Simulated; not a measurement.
# CoSi2: relaxing cell and atoms

Aim: for CoSi2, 4 runs in a chain (relaxing cell and atoms).

Computed with an electronic-structure code (DFT r2SCAN, scalar-relativistic, plane waves, PAW, unless a step's input says otherwise).

**Experimental background.**

The structural value is a (111) interlayer distance of 3.088 Å, from a specular synchrotron X-ray scan along the normal of a 100-monolayer epitaxial film on Si(111) [3]. The source finds it slightly smaller than in bulk and attributes the difference to strain [3], so it should not be converted into a cubic lattice parameter. Zero-point motion and thermal expansion lengthen the spacing relative to a static lattice, by roughly 0.3 % at room temperature.

Room-temperature resistivity is 16 μΩ cm for a film of about 110 nm on silicon, sputtered and annealed at 750 °C [1], and 17 μΩ cm for a 105 nm film on Si(111) [2]. Both include defect scattering, which a phonon-limited calculation omits.

Superconducting transitions, all measured resistively, depend strongly on the sample:
- about 1.6 K, the highest value in arc-melted polycrystalline bulk [2];
- 1.54 K, 105 nm film on Si(100) [2];
- 1.15 K, 7 nm film on Si(111) [2];
- 1.09 K and 0.73 K, epitaxial films of 100 and 10 monolayers on Si(111), taken at 10 % of the normal-state resistance [3].

The first two are unusually high against the 1.2–1.4 K commonly quoted for bulk. Within each source the thinner film has the lower transition, but thickness alone does not order the combined set. The thinnest films are poor tests of a bulk electron–phonon calculation.

Sources

[1] "Thermal Transport Across Metal Silicide-Silicon Interfaces: An Experimental Comparison between Epitaxial and Non-epitaxial Interfaces" (2016, arXiv:1609.01776)
[2] "Electronic conduction and superconducting properties of CoSi$_2$ films on silicon--an unconventional superconductor with technological potential" (2024, arXiv:2401.17601)
[3] "Growth, Electronic Structure and Superconductivity of Ultrathin Epitaxial CoSi2 Films" (2021, arXiv:2101.08437)

This is context; the session makes no direct comparison.

### Step 1. The system as given

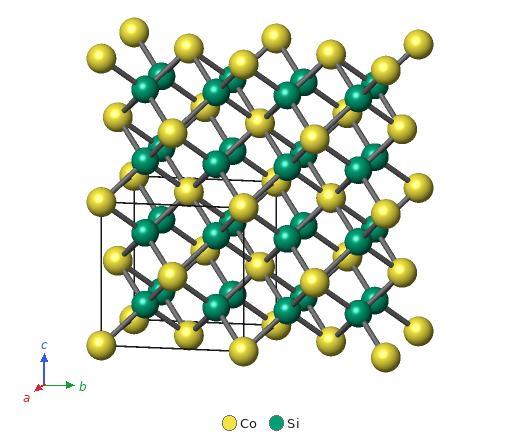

The starting structure, seen slightly off an axis (cobalt yellow, silicon teal). 1×2×2 cells are drawn. Atoms on the faces are drawn again on the opposite ones.

As a file:

```xyz
12
Lattice="5.3650 0.0000 0.0000 0.0000 5.3650 0.0000 0.0000 0.0000 5.3650" Properties=species:S:1:pos:R:3 pbc="T T T"
Co    0.0000    0.0000    0.0000
Co    0.0000    2.6825    2.6825
Co    2.6825    0.0000    2.6825
Co    2.6825    2.6825    0.0000
Si    1.3413    1.3413    1.3413
Si    4.0237    4.0237    4.0237
Si    1.3413    4.0237    4.0237
Si    4.0237    1.3413    1.3413
Si    4.0237    1.3413    4.0237
Si    1.3413    4.0237    1.3413
Si    4.0237    4.0237    1.3413
Si    1.3413    1.3413    4.0237
```

### Step 2. Relaxing cell and atoms: CoSi2, no spin

The input, input.yaml:

```yaml
crystal:
  lattice:
    - [5.365, 0.0, 0.0]
    - [0.0, 5.365, 0.0]
    - [0.0, 0.0, 5.365]
  atoms:
    - { symbol: Co, position: [0.0, 0.0, 0.0] }
    - { symbol: Co, position: [0.0, 0.5, 0.5] }
    - { symbol: Co, position: [0.5, 0.0, 0.5] }
    - { symbol: Co, position: [0.5, 0.5, 0.0] }
    - { symbol: Si, position: [0.25, 0.25, 0.25] }
    - { symbol: Si, position: [0.75, 0.75, 0.75] }
    - { symbol: Si, position: [0.25, 0.75, 0.75] }
    - { symbol: Si, position: [0.75, 0.25, 0.25] }
    - { symbol: Si, position: [0.75, 0.25, 0.75] }
    - { symbol: Si, position: [0.25, 0.75, 0.25] }
    - { symbol: Si, position: [0.75, 0.75, 0.25] }
    - { symbol: Si, position: [0.25, 0.25, 0.75] }
scf:
  occupations: { method: methfessel_paxton, width: 0.1 }
output:
  forces: true
  stress: true
  eigenvalues: true
  write_density: true
  write_potential: true
  elf: true
  volumetric_format: npy
kpoints:
  mp_grid: { grid: [10, 10, 10] }
hamiltonian:
  xc: r2scan
relax:
  f_tol: 0.005
  adjacent_minimum: "off"
  cell: { stress_tol: 0.03, fix: [shape] }
```

Run with:

```bash
dft run input.yaml --threads 4 --pin off --max-ram 10240MiB --backend cpu --events-out ev --progress --plain --runs-dir out
```

Standard output:

```text
Warning: RAYON_NUM_THREADS=4 ignored (pool sized by the plan → 4); use --threads N
Engine: dft, x86_64-unknown-linux-gnu
Pseudopotentials: kind: paw
Pseudopotential: Co, paw, valence charge 17, recommended cutoff 500 eV (meta_gga), Co.paw
Pseudopotential: Si, paw, valence charge 4, recommended cutoff 500 eV (meta_gga), Si.paw
Functional definition: r2SCAN
  parameter k0 = 0.174
  parameter k1 = 0.065
  parameter a1 = 4.9479
  exchange = r2scan_x(k0 = k0, k1 = k1, a1 = a1)
  correlation = r2scan_c
Crystal: 12 atoms, lattice volume = 154.422 Å³
Basis set: ecut = 500 eV, 3887 PW (Γ), exchange–correlation on 160×160×160 points (64 copies of the dense FFT grid, shifted against one another)
Bands: 62, of which v1, the nominal top of the filled ones, is band 50 counted from 1 (49 counted from 0)
Symmetry: 192 space group operations
Space group: Fm-3m (ITA 225), of the structure as read, at distance tolerance 5.4e-5 Å
k-points: 56 of 1000
Non-local potential: Co, projectors of the file, l = 0: 3, l = 1: 2, l = 2: 3, l = 3: 1
Non-local potential: Si, projectors of the file, l = 0: 2, l = 1: 2, l = 2: 2
PAW form: soft (Blöchl's): semilocal exchange-correlation on the pseudo side does not see the compensation charge
PAW frozen core: Co, regenerated for the run's functional (the file was generated under x = pbe(κ = 0.804, μ = 0.2195149727645171), c = pbe(β = 0.06672455060314922))
PAW frozen core: Si, regenerated for the run's functional (the file was generated under x = pbe(κ = 0.804, μ = 0.2195149727645171), c = pbe(β = 0.06672455060314922))
PAW one-centre angular grid: Co, 590 points (default); XC on 160 Gauss nodes
PAW one-centre angular grid: Si, 302 points (default); XC on 160 Gauss nodes
Initial density: superposition of atomic densities (neutral atoms: chi_scale 0, normalization atom), corrected by the library's trained network
Initial wavefunctions: pseudopotential atomic-orbital guess
Functional: x = r2scan, c = r2scan; τ floored in thin density (d = 2e-4 eV/Å³)
SCF iter   1: F=—  HF=-25643.210818 eV  |F-HF|=—  |Δ(HF+E_count)|=         —  Δρ=1.87e-2  dr2=4.21e-1  dr2_τ=2.56e-1  ethr=1.77e-3  ⟨swp⟩=7.6  Hψ=14497  notcnv=0  defer=48
preconditioner: auto → Kerker (q_TF=auto, 2.538 Å⁻¹)  [metal: Δε(μ)=0.032 eV  Ē_g=7.469 eV  σ=0.100 eV  W_gap=0.26  n_scr=32 (ndim 8)  ℏωp=24.6 eV  f_vac=0.004  D(μ)=3.45/eV (n_scr^D=18)]
SCF iter   2: F=—  HF=-25643.556416 eV  |F-HF|=—  |Δ(HF+E_count)|=   3.46e-1  S|Δr|=    0.00e0  Δρ=2.03e-2  dr2=3.89e-1  dr2_τ=2.17e-3  ethr=4.21e-4  ⟨swp⟩=2.2  Hψ=6274  notcnv=0  defer=280
SCF iter   3: F=—  HF=-25643.510107 eV  |F-HF|=—  |Δ(HF+E_count)|=   4.63e-2  S|Δr|=    0.00e0  Δρ=6.03e-3  dr2=4.70e-2  dr2_τ=2.88e-4  ethr=3.89e-4  ⟨swp⟩=2.0  Hψ=4829  notcnv=0  defer=280
SCF iter   4: F=—  HF=-25643.507570 eV  |F-HF|=—  |Δ(HF+E_count)|=   2.54e-3  S|Δr|=    0.00e0  Δρ=1.44e-3  dr2=2.37e-3  dr2_τ=1.10e-4  ethr=4.70e-5  ⟨swp⟩=2.1  Hψ=4070  notcnv=0  defer=280
SCF iter   5: F=—  HF=-25643.507731 eV  |F-HF|=—  |Δ(HF+E_count)|=   1.61e-4  S|Δr|=    0.00e0  Δρ=1.75e-3  dr2=3.24e-3  dr2_τ=1.33e-4  ethr=2.37e-6  ⟨swp⟩=2.1  Hψ=4994  notcnv=0  defer=280
SCF iter   6: F=—  HF=-25643.507447 eV  |F-HF|=—  |Δ(HF+E_count)|=   2.84e-4  S|Δr|=    0.00e0  Δρ=1.88e-4  dr2=3.18e-5  dr2_τ=7.55e-6  ethr=2.37e-6  ⟨swp⟩=2.0  Hψ=4206  notcnv=0  defer=280
SCF iter   7: F=—  HF=-25643.507474 eV  |F-HF|=—  |Δ(HF+E_count)|=   2.78e-5  S|Δr|=    0.00e0  Δρ=9.33e-5  dr2=1.12e-5  dr2_τ=3.64e-7  ethr=3.18e-8  ⟨swp⟩=2.0  Hψ=5375  notcnv=0  defer=280
SCF iter   8: F=—  HF=-25643.507476 eV  |F-HF|=—  |Δ(HF+E_count)|=   1.71e-6  S|Δr|=    0.00e0  Δρ=3.57e-5  dr2=1.47e-6  dr2_τ=6.22e-8  ethr=1.12e-8  ⟨swp⟩=2.5  Hψ=4981  notcnv=0  defer=280
SCF iter   9: F=-25643.507476 eV  HF=-25643.507476 eV  |F-HF|=2.78e-8  |Δ(HF+E_count)|=   5.06e-8  S|Δr|=    0.00e0  Δρ=6.25e-6  dr2=4.69e-8  dr2_τ=3.32e-9  ethr=1.00e-10  ⟨swp⟩=15.4  Hψ=25875  notcnv=0
SCF 1 converged in 9 iterations: F = -25643.507476 eV  dr2 = 4.69e-8
relax step   1: F+E_penalty+E_count = -25643.50747611 eV  Δ(F+E_penalty+E_count) = +0.000e0 eV  max|allowed force component| = 9.348e-18 eV/Å  Δτ_max = 0.0000 Å  P = -5.200 GPa  Ω = 154.422 Å³  fix = [alpha, beta, gamma, b/a, c/a]  (9 SCF iters, dr2 threshold 1.00e-7 eV, accepted)
[... 13 lines left out ...]
relax step   2: F+E_penalty+E_count = -25643.56893181 eV  Δ(F+E_penalty+E_count) = -6.146e-2 eV  max|allowed force component| = 1.517e-17 eV/Å  Δτ_max = 0.0000 Å  P = -2.072 GPa  Ω = 151.768 Å³  energy of the carried Pulay correction = +8.018e-4 eV  fix = [alpha, beta, gamma, b/a, c/a]  (7 SCF iters, dr2 threshold 1.20e-6 eV, accepted)
[... 13 lines left out ...]
relax step   3: F+E_penalty+E_count = -25643.58004769 eV  Δ(F+E_penalty+E_count) = -1.112e-2 eV  max|allowed force component| = 3.016e-17 eV/Å  Δτ_max = 0.0000 Å  P = +0.108 GPa  Ω = 150.059 Å³  energy of the carried Pulay correction = +1.325e-3 eV  fix = [alpha, beta, gamma, b/a, c/a]  (7 SCF iters, dr2 threshold 1.20e-6 eV, accepted)
[... 9 lines left out ...]
relax step   4: F+E_penalty+E_count = -25643.58005042 eV  Δ(F+E_penalty+E_count) = -2.733e-6 eV  max|allowed force component| = 1.103e-17 eV/Å  Δτ_max = 0.0000 Å  P = -0.001 GPa  Ω = 150.143 Å³  energy of the carried Pulay correction = +1.300e-3 eV  fix = [alpha, beta, gamma, b/a, c/a]  (5 SCF iters, dr2 threshold 2.92e-8 eV, accepted)
[... 13 lines left out ...]
relax step   5: F+E_penalty+E_count = -25643.57884297 eV  Δ(F+E_penalty+E_count) = +1.207e-3 eV  max|allowed force component| = 7.830e-18 eV/Å  Δτ_max = 0.0000 Å  P = -0.008 GPa  Ω = 150.143 Å³  fix = [alpha, beta, gamma, b/a, c/a]  stress off target by 7.91e-3 GPa on what of the cell is left free  SCF on the basis re-selected at this cell (its energy is not comparable with the rows above)  (8 SCF iters)
basis re-selected at this cell: Δ(F+E_penalty+E_count) = +1.207e-3 eV, ΔP = -0.007 GPa vs the last step (what re-selecting the basis moved, of the pressure what is left beyond the Pulay correction that the steps carried, after the strain that the cell walked since its last selection, with what the two solves' SCF thresholds leave and, on support functions, any second-order correction that the steps lacked; it is no measure of the basis error at this ecutwfc). This SCF's stress stands 7.91e-3 GPa from its target on what of the cell is left free (relax.cell.stress_tol is 3.00e-2 GPa) and its largest allowed force component is 7.83e-18 eV/Å (relax.f_tol is 5.00e-3 eV/Å): within both
SCF converged after 8 iterations
Stability not checked: this state was not tested for a lower state beside it, because cold or Methfessel-Paxton smearing, or corrected tetrahedra, fill the levels in a way that the test cannot read (fill_not_monotonic; see scf.lower_state_search)
Free energy (F): -25643.578843 eV
Harris-Foulkes:  -25643.578843 eV  (|F-HF|=0.00e0)
Internal energy: -25643.577790 eV  (E = F + TS)
E sigma→0 (E₀):  -25643.578580 eV
Entropy (-TS):   -0.001053 eV (-0.088 meV/atom)
Fermi energy:    13.141772 eV
--- Per-component energies (eV) ---
  E_band       = -1202.591004
  E_kinetic    = 2202.005680
  E_local      = -16297.858669  (includes V_loc(G=0)·N_el)
  E_nonlocal   = 2007.315162
  E_hartree    = 7113.011506
  E_xc         = -1064.079978
  E_vxc        = -1353.850539  (∫ρ·V_xc dr)
  E_paw        = -10256.660969  (= ΣΔE_a)
  E_vpaw       = -2064.869627  (= ΣTr[D̂ρ^β])
  E_aug_tail   = 0.000172  (compensation charges beyond the density's cutoff)
  E_vtau       = 78.643830  (kinetic-family band-sum trace: ∫τ·v_τ [+ j·A + Jᵃ·Aᵃ] dr)
  E_ewald      = -9345.518407
  E_core_change = -1.792289  (= ΣΔE_core)
  E_smearing   = -0.001053  (= −TS)
  E_closure    = -0.000000  (closes the sum)
  Σ components = -25643.578843   (vs F -25643.578843, Δ=0.00e0)
--- Forces (eV/Å), atoms counted from 1 ---
  atom   1  Co     0.00000000     0.00000000     0.00000000
  atom   2  Co     0.00000000     0.00000000     0.00000000
  atom   3  Co    -0.00000000     0.00000000     0.00000000
  atom   4  Co    -0.00000000    -0.00000000    -0.00000000
  atom   5  Si    -0.00000000     0.00000000     0.00000000
  atom   6  Si     0.00000000    -0.00000000     0.00000000
  atom   7  Si     0.00000000     0.00000000    -0.00000000
  atom   8  Si     0.00000000    -0.00000000     0.00000000
  atom   9  Si    -0.00000000     0.00000000    -0.00000000
  atom  10  Si    -0.00000000    -0.00000000     0.00000000
  atom  11  Si    -0.00000000     0.00000000     0.00000000
  atom  12  Si     0.00000000    -0.00000000     0.00000000
  max |Σ_I F_I| component: 8.82e-18 eV/Å
--- Stress (GPa, compression-positive) ---
       -0.007906      -0.000000      -0.000000
       -0.000000      -0.007906      -0.000000
       -0.000000      -0.000000      -0.007906
  P = ⅓ Tr σ = -0.0079 GPa (-0.079 kbar)
--- Band table (eV; the first three rows and the last of 56) ---
  k-point 0: bands = ["-85.0663", "-85.0662", "-85.0662", "-85.0662", "-46.9371", "-46.9371", "-46.9371", "-46.9351", "-46.9351", "-46.9351", "-46.9351", "-46.9351", "-46.9351", "-46.9340", "-46.9340", "-46.9340", "-0.8211", "3.6047", "3.6047", "3.6047", "5.4277", "5.4277", "5.4277", "6.4554", "6.4554", "6.4554", "8.8011", "8.8011", "8.8011", "9.1907", "9.1907", "9.1907", "9.1907", "9.1907", "9.1907", "11.0689", "11.0689", "11.0769", "11.0769", "11.0769", "11.1454", "11.1454", "11.1454", "11.1454", "11.1454", "11.1454", "11.7068", "11.7068", "11.7068", "14.6557", "15.0998", "15.0998", "15.0998", "16.3502", "16.3502", "16.3502", "16.7364", "16.7364", "16.7364", "16.9177", "16.9177", "16.9177"]
[... 3 lines left out ...]
--- Relaxed structure (4 steps of the walk, 4 accepted, 1 SCFs on fresh bases) ---
  F+E_penalty+E_count = -25643.57884297 eV   max|allowed force component| = 7.830e-18 eV/Å   (the final SCF, on the basis selected at the relaxed cell)
  cell:  # Å, volume = 150.1430 Å³
    - [5.314981070904101, -2.1633977214892714e-98, -1.5938382956706165e-97]
    - [-2.1633977214892714e-98, 5.314981070904101, 2.210085906955213e-98]
    - [-1.5938382956706165e-97, 2.210085906955213e-98, 5.314981070904101]
  atoms:
    - { symbol: Co, position: [-1.2917656777256169e-34, -1.5541795455419886e-36, 1.51607974935194e-37] }
    - { symbol: Co, position: [-1.403859416752771e-34, 0.5, 0.5] }
    - { symbol: Co, position: [0.5, 7.608468436860056e-35, 0.5] }
    - { symbol: Co, position: [0.5, 0.5, -2.7171971260464436e-36] }
    - { symbol: Si, position: [0.25, 0.25, 0.25] }
    - { symbol: Si, position: [0.75, 0.75, 0.75] }
    - { symbol: Si, position: [0.25, 0.75, 0.75] }
    - { symbol: Si, position: [0.75, 0.25, 0.25] }
    - { symbol: Si, position: [0.75, 0.25, 0.75] }
    - { symbol: Si, position: [0.25, 0.75, 0.25] }
    - { symbol: Si, position: [0.75, 0.75, 0.25] }
    - { symbol: Si, position: [0.25, 0.25, 0.75] }
```

It took 3.4 min on 4 threads of Intel Xeon Platinum 8375C at 2.90GHz (Ice Lake), shared host; peak memory 1.2 GiB.

Step by step:

| step | E - E(step 1) (eV/cell) | largest force component (eV/Å) | pressure (GPa) | volume (Å³) |
| --- | --- | --- | --- | --- |
| 1 | 0.0000 | 0.0000 | -5.20 | 154.42 |
| 2 | -0.0615 | 0.0000 | -2.07 | 151.77 |
| 3 | -0.0726 | 0.0000 | 0.11 | 150.06 |
| 4 | -0.0726 | 0.0000 | 0.00 | 150.14 |
| 5 | -0.0714 | 0.0000 | -0.01 | 150.14 |

Step 1 is the start. Step 5 repeats the geometry before it on a plane-wave basis chosen anew for that cell, so its energy need not be comparable with the rows above.

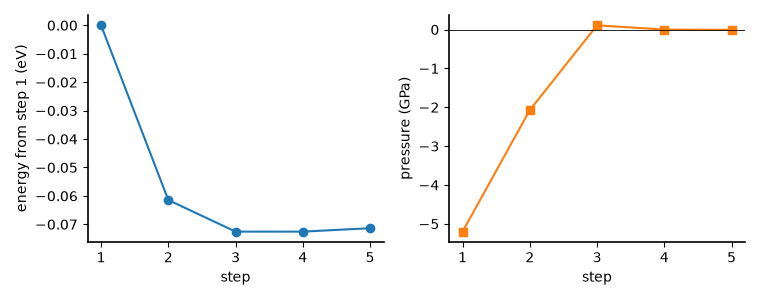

Energy and pressure along the relaxation.

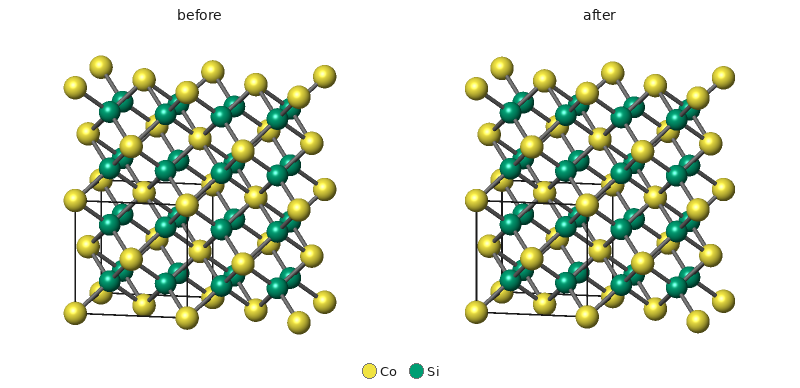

Before and after, at one scale. The change is too small to see at this scale.

|  | before | after | change |
| --- | --- | --- | --- |
| a (Å) | 5.365 | 5.315 | -0.9 % |
| b (Å) | 5.365 | 5.315 | -0.9 % |
| c (Å) | 5.365 | 5.315 | -0.9 % |
| volume (Å³/atom) | 12.87 | 12.51 | -2.8 % |
| shortest distance (Å) | 2.323 | 2.301 | -0.9 % |
| space group (0.01 Å) | Fm-3m | Fm-3m | same |

Forces and stress were held to the start's 192 operations: a distortion of lower symmetry was not tested.

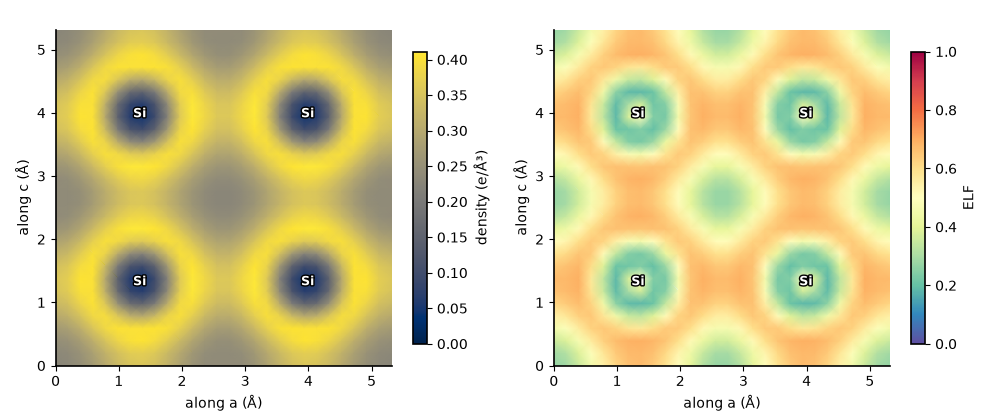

Density (left) and ELF (right) in a lattice plane of the grid's cell (edges 5.31 and 5.31 Å, at 0.250 of the third edge), which holds Si. Only atoms in the plane are labelled. Both are smooth fields of the valence electrons: close to the nuclei they are not physical.

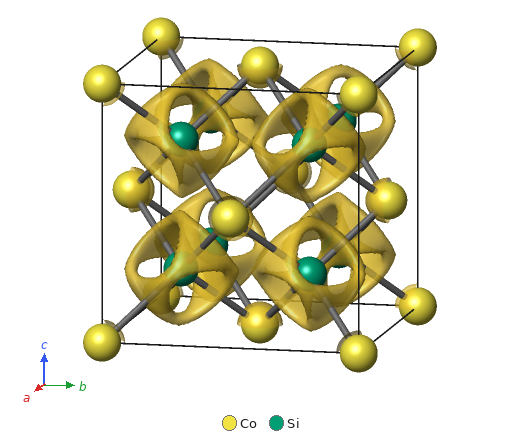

Surface of ELF = 0.68, drawn in one cell.

Outside the cores ELF peaks at 0.74 on the Si–Co line, 0.8 Å from Si.

(Part 1 of 4 ends here.)
